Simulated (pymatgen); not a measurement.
# FeMoP: X-ray and neutron lines compared

FeMoP (space group Pnma, No. 62), a = 5.884 Å, b = 3.629 Å and c = 6.679 Å (computed by DFT). Both patterns were computed from this one structure by kinematic theory, for Cu Kα radiation (1.5418 Å) and neutrons of 2.0775 Å (nuclear scattering alone). The axis Q = 4π sin θ/λ doesn’t depend on the wavelength, so lines of the same planes stand at the same place.

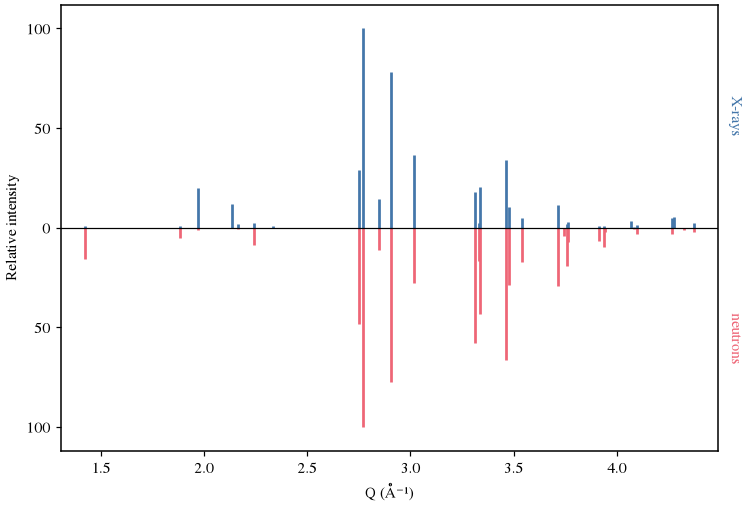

(112), at d = 2.268 Å, is the strongest line with both in the range shown. (013) goes from 18 % with X-rays to 58 % with neutrons. X-rays scatter from electrons, so Mo with 42 of them outweighs P with 15, and the atoms' scattering falls off towards high Q. Neutrons scatter from nuclei, without such a fall-off, and with scattering lengths that have nothing to do with the number of electrons: 6.7 fm for Mo, 9.4 fm for Fe and 5.1 fm for P. The X-ray pattern was computed with B factors of 0.4 to 0.7 Å², the neutron pattern with B factors of 1.2 to 1.6 Å². Both patterns are scaled to their strongest line in the range shown; lines under about 0.5 % are missing. Whether FeMoP takes this structure at room conditions isn't tested here.

Measured cost of the runs behind these results (pymatgen, FeMoP), all on 1 thread of Arm Neoverse V2, shared host:

| run | wall time |
| --- | --- |
| X-ray powder pattern | 1.3 s |
| neutron powder pattern | 1.3 s |
